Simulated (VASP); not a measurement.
# Band structure of YSb, by element

YSb in the cubic space group Fm3̄m; a = 6.189 Å. Computed with SCAN in VASP (8 × 8 × 8 k-points). The size of the dots shows how much of each state lies on each element, as shares of the weight projected on atoms.

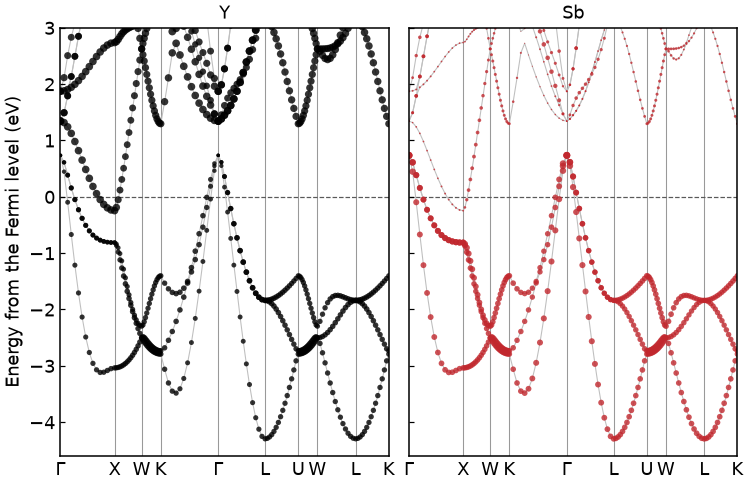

Within 0.3 eV of the Fermi level the states on these lines have 61 % of their weight on Y and 39 % on Sb. No spin–orbit coupling is included, which for Sb changes the bands noticeably.

The run (VASP, SCF and bands, SCAN, YSb, 2 atoms, k-mesh 8×8×8, cutoff 400 eV) took 4.5 min on 2 MPI ranks of AMD EPYC 7R43 (Zen 3), shared host.
